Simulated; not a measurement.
# Geometry relaxation of TlS (part 1 of 2)

System: TlS (R-3m, 4 atoms in the cell).
Method: DFT, LDA, PAW with the program's default frozen-core files, scalar-relativistic, no spin polarisation.

The structure derives from a Materials Project entry. It belongs to a series of runs on one base structure; here: reactant 2 relaxed, PAW files.

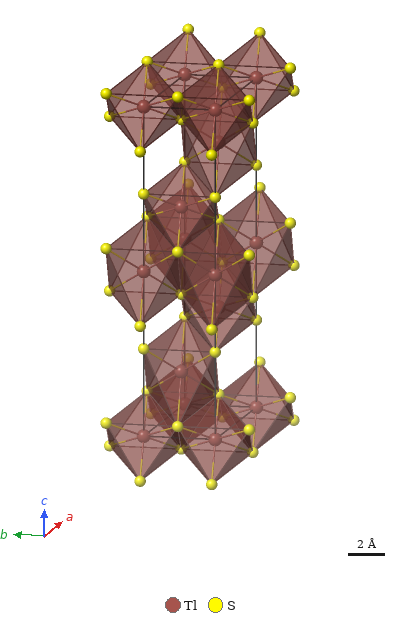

The starting structure (polyhedral view of the cell 3 times as large as that of the calculation, set on its symmetry axes, seen at an oblique angle; polyhedra are completed across the faces of the cell).

### The input
```yaml
crystal:
  lattice:
    - [2.0013342501, 1.155470868, 7.3035166733]
    - [-2.0013342501, 1.155470868, 7.3035166733]
    - [0.0, -2.3109417361, 7.3035166733]
  atoms:
    - { symbol: Tl, position: [0.0, 0.0, 0.0] }
    - { symbol: Tl, position: [0.5, 0.5, 0.5] }
    - { symbol: S, position: [0.73510346, 0.73510346, 0.73510346] }
    - { symbol: S, position: [0.26489654, 0.26489654, 0.26489654] }
kpoints:
  mp_grid: { grid: [10, 10, 10] }
scf:
  occupations: { method: fermi_dirac, width: 0.05 }
hamiltonian:
  xc: lda
  pseudopotentials: { kind: paw }
output:
  forces: true
  stress: true
  eigenvalues: true
relax:
  f_tol: 0.005
  max_steps: 50
  cell: {}
```

Hardware: 2 threads of Intel Xeon (Granite Rapids), 64 GiB of memory available, shared host.

Launched with:
```bash
dft run input.yaml --threads 2 --pin off --max-ram 5120MiB --backend cpu --events-out ev --progress --plain --runs-dir out
```

### Log
```
basis.fft_grid_basis auto: the FFT boxes are laid along the combinations [[1, 0, -1], [0, 1, -1], [0, 0, 1]] of the cell's own vectors, 4.003, 4.003 and 7.660 Å long. The dense box has 27×27×54 points. Along the cell's own vectors, as sized, it would have 54×54×54, 4.00 times as many. Of the 12 symmetry operations that the crystal satisfies within crystal.symmetry.tolerance (time reversal apart; of a slab, those that keep its plane) the dense box along the cell's own vectors carries 12, and the one as laid loses 8 of those. basis.fft_grid_basis: typed keeps the cell's own vectors: state it where this run's energies or levels are differenced outside the engine with another run's, or held beside a run that keeps those vectors.
Engine: dft, x86_64-unknown-linux-gnu
Pseudopotentials: kind: paw
Pseudopotential: Tl, paw, valence charge 13, recommended cutoff 420 eV (normal), Tl.paw
Pseudopotential: S, paw, valence charge 6, recommended cutoff 420 eV (normal), S.paw
Functional definition: SPW92
  exchange = slater_x
  correlation = pw_c
Crystal: 4 atoms, lattice volume = 101.336 Å³
Basis set: ecut = 420 eV, 1999 PW (Γ), FFT grids on a1−a3, a2−a3, a3
Bands: 23, of which v1, the nominal top of the filled ones, is band 19 counted from 1 (18 counted from 0)
Symmetry: 12 space group operations
Space group: R-3m (ITA 166), of the structure as read, at distance tolerance 4.7e-5 Å
k-points: 116 of 1000
Non-local potential: Tl, projectors of the file, l = 0: 2, l = 1: 2, l = 2: 2, l = 3: 1
Non-local potential: S, projectors of the file, l = 0: 2, l = 1: 2, l = 2: 2
PAW form: soft (Blöchl's): semilocal exchange-correlation on the pseudo side does not see the compensation charge
PAW frozen core: Tl, regenerated for the run's functional, and the local potential with it (the file was generated under x = pbe(κ = 0.804, μ = 0.2195149727645171), c = pbe(β = 0.06672455060314922))
PAW frozen core: S, regenerated for the run's functional, and the local potential with it (the file was generated under x = pbe(κ = 0.804, μ = 0.2195149727645171), c = pbe(β = 0.06672455060314922))
PAW one-centre angular grid: Tl, 590 points (default); XC on 64 Gauss nodes
PAW one-centre angular grid: S, 110 points (default); XC on 64 Gauss nodes
Initial density: superposition of atomic densities (neutral atoms: chi_scale 0, normalization atom), corrected by the library's trained network
Initial wavefunctions: pseudopotential atomic-orbital guess
Functional: x = slater, c = lda
SCF iter   1: F=—  HF=-24033.055011 eV  |F-HF|=—  |Δ(HF+E_count)|=         —  Δρ=6.34e-3  dr2=4.99e-2  ethr=1.77e-3  ⟨swp⟩=5.9  Hψ=12602  notcnv=0
preconditioner: auto → Kerker (q_TF=auto, 2.317 Å⁻¹)  [metal: Δε(μ)=0.095 eV  Ē_g=11.117 eV  σ=0.050 eV  W_gap=0.44  n_scr=28 (ndim 8)  ℏωp=22.7 eV  f_vac=0.004  D(μ)=0.38/eV (n_scr^D=0)]
SCF iter   2: F=—  HF=-24033.043548 eV  |F-HF|=—  |Δ(HF+E_count)|=   1.15e-2  Δρ=3.26e-3  dr2=1.39e-2  ethr=1.31e-4  ⟨swp⟩=1.0  Hψ=3597  notcnv=0
SCF iter   3: F=—  HF=-24033.039257 eV  |F-HF|=—  |Δ(HF+E_count)|=   4.29e-3  Δρ=5.75e-4  dr2=6.10e-4  ethr=3.65e-5  ⟨swp⟩=2.9  Hψ=4897  notcnv=0
SCF iter   4: F=—  HF=-24033.039165 eV  |F-HF|=—  |Δ(HF+E_count)|=   9.15e-5  Δρ=1.27e-4  dr2=5.52e-5  ethr=1.61e-6  ⟨swp⟩=1.7  Hψ=2842  notcnv=0
SCF iter   5: F=—  HF=-24033.039159 eV  |F-HF|=—  |Δ(HF+E_count)|=   6.16e-6  Δρ=3.98e-5  dr2=7.18e-6  ethr=1.45e-7  ⟨swp⟩=2.5  Hψ=3899  notcnv=0
SCF iter   6: F=—  HF=-24033.039158 eV  |F-HF|=—  |Δ(HF+E_count)|=   1.34e-6  Δρ=1.40e-5  dr2=1.07e-6  ethr=1.89e-8  ⟨swp⟩=2.5  Hψ=4048  notcnv=0
SCF iter   7: F=-24033.039157 eV  HF=-24033.039157 eV  |F-HF|=4.35e-8  |Δ(HF+E_count)|=   1.77e-7  Δρ=6.26e-6  dr2=9.89e-8  ethr=2.63e-10  ⟨swp⟩=3.4  Hψ=11179  notcnv=0
SCF 1 converged in 7 iterations: F = -24033.039157 eV  dr2 = 9.89e-8
  greatest PAW one-centre occupation: 0.969 electrons in one spin orbital (limit 2), on the Tl atom at site 0 (counted from 0), in its partial waves of l = 2
relax step   1: F+E_penalty+E_count = -24033.03915729 eV  Δ(F+E_penalty+E_count) = +0.000e0 eV  max|allowed force component| = 3.968e-2 eV/Å  Δτ_max = 0.0000 Å  P = -3.637 GPa  Ω = 101.336 Å³  (7 SCF iters, dr2 threshold 1.00e-7 eV, accepted)
Crystal: 4 atoms, lattice volume = 92.475 Å³
Basis set: ecut = 420 eV, 1823 PW (Γ), FFT grids on a1−a3, a2−a3, a3
Initial density: handed on by an earlier stage of this run
Initial wavefunctions: those handed on with the density
iter 1 solved again at ethr=3.06e-5 eV; its pass at ethr=3.10e-3 eV (dr2=1.16e-2 eV) is discarded
SCF iter   1: F=—  HF=-24033.133522 eV  |F-HF|=—  |Δ(HF+E_count)|=         —  Δρ=2.48e-3  dr2=1.04e-2  ethr=3.06e-5  ⟨swp⟩=1.8  Hψ=16101  notcnv=0
preconditioner: auto → Kerker (q_TF=auto, 2.352 Å⁻¹)  [metal: Δε(μ)=0.086 eV  Ē_g=11.482 eV  σ=0.050 eV  W_gap=0.35  n_scr=22 (ndim 8)  ℏωp=23.8 eV  f_vac=0.000  D(μ)=0.37/eV (n_scr^D=0)]
SCF iter   2: F=—  HF=-24033.131818 eV  |F-HF|=—  |Δ(HF+E_count)|=   1.70e-3  Δρ=1.39e-3  dr2=4.77e-3  ethr=2.74e-5  ⟨swp⟩=1.0  Hψ=2668  notcnv=0
SCF iter   3: F=—  HF=-24033.130803 eV  |F-HF|=—  |Δ(HF+E_count)|=   1.01e-3  Δρ=3.63e-4  dr2=7.05e-4  ethr=1.26e-5  ⟨swp⟩=2.1  Hψ=3307  notcnv=0
SCF iter   4: F=—  HF=-24033.130651 eV  |F-HF|=—  |Δ(HF+E_count)|=   1.52e-4  Δρ=9.34e-5  dr2=2.77e-5  ethr=1.86e-6  ⟨swp⟩=2.0  Hψ=3180  notcnv=0
SCF iter   5: F=—  HF=-24033.130647 eV  |F-HF|=—  |Δ(HF+E_count)|=   3.88e-6  Δρ=3.42e-5  dr2=3.26e-6  ethr=7.29e-8  ⟨swp⟩=2.1  Hψ=3325  notcnv=0
SCF iter   6: F=-24033.130647 eV  HF=-24033.130647 eV  |F-HF|=6.70e-8  |Δ(HF+E_count)|=   4.90e-7  Δρ=1.30e-5  dr2=3.09e-7  ethr=1.05e-9  ⟨swp⟩=3.9  Hψ=12506  notcnv=0
SCF 2 converged in 6 iterations: F = -24033.130647 eV  dr2 = 3.09e-7
relax step   2: F+E_penalty+E_count = -24033.13064660 eV  Δ(F+E_penalty+E_count) = -9.149e-2 eV  max|allowed force component| = 3.001e-1 eV/Å  Δτ_max = 0.0230 Å  P = +1.175 GPa  Ω = 92.475 Å³  energy of the carried Pulay correction = +1.676e-3 eV  (6 SCF iters, dr2 threshold 4.00e-7 eV, accepted)
Crystal: 4 atoms, lattice volume = 93.353 Å³
iter 1 solved again at ethr=1.06e-5 eV; its pass at ethr=3.10e-3 eV (dr2=4.02e-3 eV) is discarded
SCF iter   1: F=—  HF=-24033.150780 eV  |F-HF|=—  |Δ(HF+E_count)|=         —  Δρ=1.61e-3  dr2=3.92e-3  ethr=1.06e-5  ⟨swp⟩=1.6  Hψ=15398  notcnv=0
preconditioner: auto → Kerker (q_TF=auto, 2.349 Å⁻¹)  [metal: Δε(μ)=0.050 eV  Ē_g=11.450 eV  σ=0.050 eV  W_gap=0.23  n_scr=22 (ndim 8)  ℏωp=23.7 eV  f_vac=0.000  D(μ)=0.59/eV (n_scr^D=2)]
SCF iter   2: F=—  HF=-24033.150040 eV  |F-HF|=—  |Δ(HF+E_count)|=   7.40e-4  Δρ=8.55e-4  dr2=1.21e-3  ethr=1.03e-5  ⟨swp⟩=1.6  Hψ=2956  notcnv=0
SCF iter   3: F=—  HF=-24033.149774 eV  |F-HF|=—  |Δ(HF+E_count)|=   2.66e-4  Δρ=1.69e-4  dr2=1.47e-4  ethr=3.17e-6  ⟨swp⟩=2.0  Hψ=3199  notcnv=0
SCF iter   4: F=—  HF=-24033.149738 eV  |F-HF|=—  |Δ(HF+E_count)|=   3.57e-5  Δρ=6.67e-5  dr2=2.16e-5  ethr=3.88e-7  ⟨swp⟩=2.0  Hψ=3025  notcnv=0
SCF iter   5: F=—  HF=-24033.149732 eV  |F-HF|=—  |Δ(HF+E_count)|=   5.71e-6  Δρ=2.00e-5  dr2=9.98e-7  ethr=5.68e-8  ⟨swp⟩=2.0  Hψ=3112  notcnv=0
SCF iter   6: F=-24033.149732 eV  HF=-24033.149732 eV  |F-HF|=2.56e-8  |Δ(HF+E_count)|=   1.77e-7  Δρ=6.60e-6  dr2=6.62e-8  ethr=1.05e-9  ⟨swp⟩=5.0  Hψ=10573  notcnv=0
SCF 3 converged in 6 iterations: F = -24033.149732 eV  dr2 = 6.62e-8
relax step   3: F+E_penalty+E_count = -24033.14973219 eV  Δ(F+E_penalty+E_count) = -1.909e-2 eV  max|allowed force component| = 6.260e-2 eV/Å  Δτ_max = 0.0402 Å  P = +0.015 GPa  Ω = 93.353 Å³  energy of the carried Pulay correction = +1.503e-3 eV  (6 SCF iters, dr2 threshold 4.00e-7 eV, accepted)
Crystal: 4 atoms, lattice volume = 93.241 Å³
Basis set: ecut = 420 eV, 1835 PW (Γ), FFT grids on a1−a3, a2−a3, a3
iter 1 solved again at ethr=3.24e-6 eV; its pass at ethr=3.10e-3 eV (dr2=1.23e-3 eV) is discarded
SCF iter   1: F=—  HF=-24033.160030 eV  |F-HF|=—  |Δ(HF+E_count)|=         —  Δρ=1.18e-3  dr2=1.22e-3  ethr=3.24e-6  ⟨swp⟩=2.3  Hψ=17761  notcnv=0
preconditioner: auto → Kerker (q_TF=auto, 2.349 Å⁻¹)  [metal: Δε(μ)=0.031 eV  Ē_g=11.449 eV  σ=0.050 eV  W_gap=0.15  n_scr=22 (ndim 8)  ℏωp=23.7 eV  f_vac=0.000  D(μ)=0.90/eV (n_scr^D=2)]
SCF iter   2: F=—  HF=-24033.159807 eV  |F-HF|=—  |Δ(HF+E_count)|=   2.24e-4  Δρ=6.51e-4  dr2=2.83e-4  ethr=3.21e-6  ⟨swp⟩=2.6  Hψ=4481  notcnv=0
SCF iter   3: F=—  HF=-24033.159774 eV  |F-HF|=—  |Δ(HF+E_count)|=   3.26e-5  Δρ=1.13e-4  dr2=1.01e-5  ethr=7.45e-7  ⟨swp⟩=2.2  Hψ=3598  notcnv=0
SCF iter   4: F=—  HF=-24033.159773 eV  |F-HF|=—  |Δ(HF+E_count)|=   1.11e-6  Δρ=2.20e-5  dr2=6.15e-7  ethr=2.66e-8  ⟨swp⟩=2.2  Hψ=4030  notcnv=0
SCF iter   5: F=-24033.159773 eV  HF=-24033.159773 eV  |F-HF|=2.03e-8  |Δ(HF+E_count)|=   6.15e-8  Δρ=3.94e-6  dr2=3.65e-8  ethr=1.05e-9  ⟨swp⟩=4.6  Hψ=9652  notcnv=0
SCF 4 converged in 5 iterations: F = -24033.159773 eV  dr2 = 3.65e-8
relax step   4: F+E_penalty+E_count = -24033.15977292 eV  Δ(F+E_penalty+E_count) = -1.004e-2 eV  max|allowed force component| = 4.923e-2 eV/Å  Δτ_max = 0.0253 Å  P = -0.194 GPa  Ω = 93.241 Å³  energy of the carried Pulay correction = +1.525e-3 eV  (5 SCF iters, dr2 threshold 4.00e-7 eV, accepted)
Crystal: 4 atoms, lattice volume = 92.159 Å³
iter 1 solved again at ethr=1.03e-5 eV; its pass at ethr=3.10e-3 eV (dr2=3.93e-3 eV) is discarded
SCF iter   1: F=—  HF=-24033.168156 eV  |F-HF|=—  |Δ(HF+E_count)|=         —  Δρ=2.00e-3  dr2=3.97e-3  ethr=1.03e-5  ⟨swp⟩=2.4  Hψ=17206  notcnv=0
preconditioner: auto → Kerker (q_TF=auto, 2.354 Å⁻¹)  [metal: Δε(μ)=0.012 eV  Ē_g=11.509 eV  σ=0.050 eV  W_gap=0.06  n_scr=22 (ndim 8)  ℏωp=23.8 eV  f_vac=0.000  D(μ)=1.56/eV (n_scr^D=2)]
SCF iter   2: F=—  HF=-24033.167402 eV  |F-HF|=—  |Δ(HF+E_count)|=   7.54e-4  Δρ=1.12e-3  dr2=1.01e-3  ethr=1.03e-5  ⟨swp⟩=2.2  Hψ=4646  notcnv=0
SCF iter   3: F=—  HF=-24033.167256 eV  |F-HF|=—  |Δ(HF+E_count)|=   1.46e-4  Δρ=1.87e-4  dr2=4.34e-5  ethr=2.65e-6  ⟨swp⟩=2.2  Hψ=3673  notcnv=0
SCF iter   4: F=—  HF=-24033.167246 eV  |F-HF|=—  |Δ(HF+E_count)|=   1.02e-5  Δρ=4.04e-5  dr2=4.02e-6  ethr=1.14e-7  ⟨swp⟩=2.0  Hψ=3239  notcnv=0
SCF iter   5: F=-24033.167245 eV  HF=-24033.167245 eV  |F-HF|=1.86e-7  |Δ(HF+E_count)|=   8.89e-7  Δρ=7.55e-6  dr2=2.59e-7  ethr=1.05e-9  ⟨swp⟩=3.8  Hψ=12530  notcnv=0
SCF 5 converged in 5 iterations: F = -24033.167245 eV  dr2 = 2.59e-7
relax step   5: F+E_penalty+E_count = -24033.16724461 eV  Δ(F+E_penalty+E_count) = -7.472e-3 eV  max|allowed force component| = 7.897e-2 eV/Å  Δτ_max = 0.0428 Å  P = +0.063 GPa  Ω = 92.159 Å³  energy of the carried Pulay correction = +1.739e-3 eV  (5 SCF iters, dr2 threshold 4.00e-7 eV, accepted)
Crystal: 4 atoms, lattice volume = 89.529 Å³
Basis set: ecut = 420 eV, 1761 PW (Γ), FFT grids on a1−a3, a2−a3, a3
iter 1 solved again at ethr=1.31e-4 eV; its pass at ethr=3.10e-3 eV (dr2=4.99e-2 eV) is discarded
SCF iter   1: F=—  HF=-24033.185588 eV  |F-HF|=—  |Δ(HF+E_count)|=         —  Δρ=6.21e-3  dr2=4.94e-2  ethr=1.31e-4  ⟨swp⟩=1.0  Hψ=17437  notcnv=0
preconditioner: auto → Kerker (q_TF=auto, 2.365 Å⁻¹)  [metal: Δε(μ)=0.013 eV  Ē_g=11.641 eV  σ=0.050 eV  W_gap=0.07  n_scr=22 (ndim 8)  ℏωp=24.2 eV  f_vac=0.000  D(μ)=1.81/eV (n_scr^D=8)]
SCF iter   2: F=—  HF=-24033.177075 eV  |F-HF|=—  |Δ(HF+E_count)|=   8.51e-3  Δρ=3.61e-3  dr2=1.54e-2  ethr=1.30e-4  ⟨swp⟩=1.6  Hψ=2927  notcnv=0
SCF iter   3: F=—  HF=-24033.174169 eV  |F-HF|=—  |Δ(HF+E_count)|=   2.91e-3  Δρ=5.29e-4  dr2=9.53e-4  ethr=4.05e-5  ⟨swp⟩=2.0  Hψ=3057  notcnv=0
SCF iter   4: F=—  HF=-24033.173968 eV  |F-HF|=—  |Δ(HF+E_count)|=   2.01e-4  Δρ=2.06e-4  dr2=1.30e-4  ethr=2.51e-6  ⟨swp⟩=1.8  Hψ=2958  notcnv=0
SCF iter   5: F=—  HF=-24033.173938 eV  |F-HF|=—  |Δ(HF+E_count)|=   3.00e-5  Δρ=3.91e-5  dr2=5.47e-6  ethr=3.43e-7  ⟨swp⟩=2.0  Hψ=3141  notcnv=0
SCF iter   6: F=—  HF=-24033.173937 eV  |F-HF|=—  |Δ(HF+E_count)|=   4.20e-7  Δρ=1.49e-5  dr2=5.90e-7  ethr=1.44e-8  ⟨swp⟩=2.0  Hψ=3299  notcnv=0
SCF iter   7: F=-24033.173937 eV  HF=-24033.173937 eV  |F-HF|=1.61e-8  |Δ(HF+E_count)|=   9.48e-8  Δρ=4.81e-6  dr2=3.73e-8  ethr=1.03e-9  ⟨swp⟩=5.2  Hψ=10736  notcnv=0
SCF 6 converged in 7 iterations: F = -24033.173937 eV  dr2 = 3.73e-8
  greatest PAW one-centre occupation: 0.967 electrons in one spin orbital (limit 2), on the Tl atom at site 0 (counted from 0), in its partial waves of l = 2
relax step   6: F+E_penalty+E_count = -24033.17393718 eV  Δ(F+E_penalty+E_count) = -6.693e-3 eV  max|allowed force component| = 9.501e-2 eV/Å  Δτ_max = 0.1276 Å  P = +1.021 GPa  Ω = 89.529 Å³  energy of the carried Pulay correction = +2.268e-3 eV  (7 SCF iters, dr2 threshold 3.90e-7 eV, accepted)
Crystal: 4 atoms, lattice volume = 90.888 Å³
Basis set: ecut = 420 eV, 1779 PW (Γ), FFT grids on a1−a3, a2−a3, a3
iter 1 solved again at ethr=3.87e-5 eV; its pass at ethr=3.10e-3 eV (dr2=1.47e-2 eV) is discarded
SCF iter   1: F=—  HF=-24033.189736 eV  |F-HF|=—  |Δ(HF+E_count)|=         —  Δρ=2.96e-3  dr2=1.47e-2  ethr=3.87e-5  ⟨swp⟩=1.2  Hψ=16426  notcnv=0
preconditioner: auto → Kerker (q_TF=auto, 2.359 Å⁻¹)  [metal: Δε(μ)=0.029 eV  Ē_g=11.585 eV  σ=0.050 eV  W_gap=0.14  n_scr=22 (ndim 8)  ℏωp=24.0 eV  f_vac=0.000  D(μ)=1.72/eV (n_scr^D=8)]
SCF iter   2: F=—  HF=-24033.187394 eV  |F-HF|=—  |Δ(HF+E_count)|=   2.34e-3  Δρ=1.74e-3  dr2=5.20e-3  ethr=3.87e-5  ⟨swp⟩=1.0  Hψ=2668  notcnv=0
SCF iter   3: F=—  HF=-24033.186297 eV  |F-HF|=—  |Δ(HF+E_count)|=   1.10e-3  Δρ=2.87e-4  dr2=4.08e-4  ethr=1.37e-5  ⟨swp⟩=2.0  Hψ=3012  notcnv=0
SCF iter   4: F=—  HF=-24033.186215 eV  |F-HF|=—  |Δ(HF+E_count)|=   8.25e-5  Δρ=1.40e-4  dr2=5.80e-5  ethr=1.07e-6  ⟨swp⟩=1.8  Hψ=2939  notcnv=0
SCF iter   5: F=—  HF=-24033.186202 eV  |F-HF|=—  |Δ(HF+E_count)|=   1.24e-5  Δρ=2.95e-5  dr2=2.31e-6  ethr=1.53e-7  ⟨swp⟩=2.0  Hψ=3183  notcnv=0
SCF iter   6: F=-24033.186202 eV  HF=-24033.186202 eV  |F-HF|=1.96e-7  |Δ(HF+E_count)|=   2.02e-7  Δρ=1.25e-5  dr2=3.62e-7  ethr=1.05e-9  ⟨swp⟩=6.6  Hψ=12739  notcnv=0
SCF 7 converged in 6 iterations: F = -24033.186202 eV  dr2 = 3.62e-7
relax step   7: F+E_penalty+E_count = -24033.18620178 eV  Δ(F+E_penalty+E_count) = -1.226e-2 eV  max|allowed force component| = 2.196e-3 eV/Å  Δτ_max = 0.0618 Å  P = -0.100 GPa  Ω = 90.888 Å³  energy of the carried Pulay correction = +1.993e-3 eV  (6 SCF iters, dr2 threshold 4.00e-7 eV, accepted)
Crystal: 4 atoms, lattice volume = 90.724 Å³
iter 1 solved again at ethr=2.30e-7 eV; its pass at ethr=3.10e-3 eV (dr2=8.74e-5 eV) is discarded
```

Time and hardware: the run behind this (4 atoms in its input) needed 32 s of wall time on 2 threads of Intel Xeon 6975P-C (Granite Rapids). The machine was shared, and the program was a development build.
